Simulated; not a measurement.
## Electronic structure of SiC in real space

Input

```
crystal:
  lattice:
    - [3.0780670561, 0.0, 0.0]
    - [-1.539033528, 2.6656842651, 0.0]
    - [0.0, 0.0, 10.0758090271]
  atoms:
    - { symbol: Si, position: [0.6734954499, 0.3333333333, 0.9378278417] }
    - { symbol: Si, position: [0.3265045501, 0.6666666667, 0.4378278417] }
    - { symbol: Si, position: [0.0070475685, 0.0, 0.6878973493] }
    - { symbol: Si, position: [-0.0070475685, 0.0, 0.1878973493] }
    - { symbol: C, position: [0.6471739139, 0.3333333333, 0.7498191684] }
    - { symbol: C, position: [0.3528260861, 0.6666666667, 0.2498191684] }
    - { symbol: C, position: [0.0148438719, 0.0, 0.5004546406] }
    - { symbol: C, position: [-0.0148438719, 0.0, 0.0004546406] }
basis:
  ecutwfc: 520.0
kpoints:
  mp_grid: { grid: [12, 12, 4] }
hamiltonian:
  xc: pbesol
  pseudopotentials: { kind: paw, paw: { folder: soft_1 } }
scf:
  occupations: { method: gaussian, width: 0.05 }
output:
  forces: true
  stress: true
  eigenvalues: true
  write_density: true
  write_potential: true
  elf: true
  volumetric_format: npy
```

Launched as:

```sh
dft run input.yaml --threads 2 --pin off --max-ram 4096MiB --backend cpu --events-out ev --progress --plain --runs-dir out
```

Below, planes, directions and counts refer to the conventional cell (a = 3.08 Å, b = 10.08 Å, c = 3.08 Å, α = 90.00°, β = 120.00°, γ = 90.00°).

Space group P2₁; a point of a scan over the structure, not its minimum; a structure from a database of computed crystals, not necessarily the ambient phase; not relaxed (largest force 1.6 eV/Å); PAW files of the earlier set (soft_1).

These are results of DFT PBEsol, scalar-relativistic, plane waves, PAW, not measurements.

In a PAW calculation such maps are meaningful between the atoms, not at the nuclei.

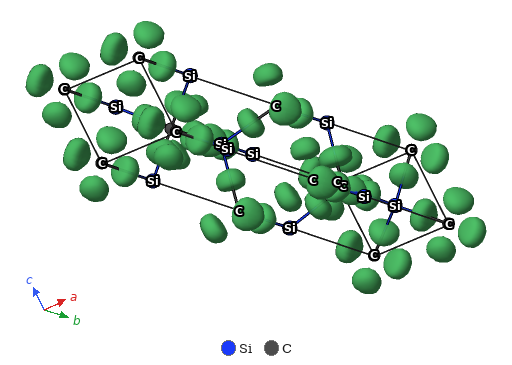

Figure 1. Isosurface of the ELF at 0.85 (green), seen at an oblique angle. Only the valence region is drawn (cores and ρ < 0.01 e/Å³ removed). Sticks mark near contacts.

What do the ELF domains correspond to?

Answer. The surface consists of 16 regions between bonded C–Si atoms (shared pairs), counted in one cell of 8 atoms. Regions shared between cells count once. Profiles from the grid: Si–C (1.82 Å): the ELF peaks at about 0.95 between the atoms (a shared electron pair). Si–C (1.89 Å): the ELF peaks at about 0.95 between the atoms: a covalent bond.

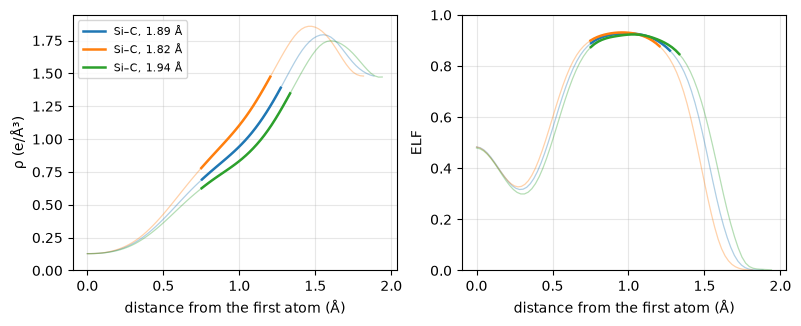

Figure 2. Valence electron density and ELF along straight lines between neighbouring atoms. Thin, pale parts lie inside the atomic spheres.

What can be read from the curves?

Answer. Si–C (1.89 Å): ρ is about 0.88 e/Å³ halfway; the ELF peaks at about 0.95 between the atoms, as expected for a covalent bond.
Si–C (1.82 Å): the density is about 0.98 e/Å³ at the midpoint; the ELF peaks at about 0.95 between the atoms (a shared electron pair).
Si–C (1.94 Å): ρ is about 0.81 e/Å³ halfway; the ELF peaks at about 0.90 between the atoms (a shared electron pair).

Does the calculation give a band gap?

Answer. It is gapped, with a Kohn–Sham gap of 1.9 eV on the k-point mesh (the band edges may lie off the mesh, which would make the gap smaller).

The PBEsol single point behind this (8 atoms in its input) took 21 s of wall time on 2 threads of Intel Xeon Platinum 8488C (Sapphire Rapids), with a peak memory of 0.76 GiB. The host was shared, so the time is rough. The program was a development build.
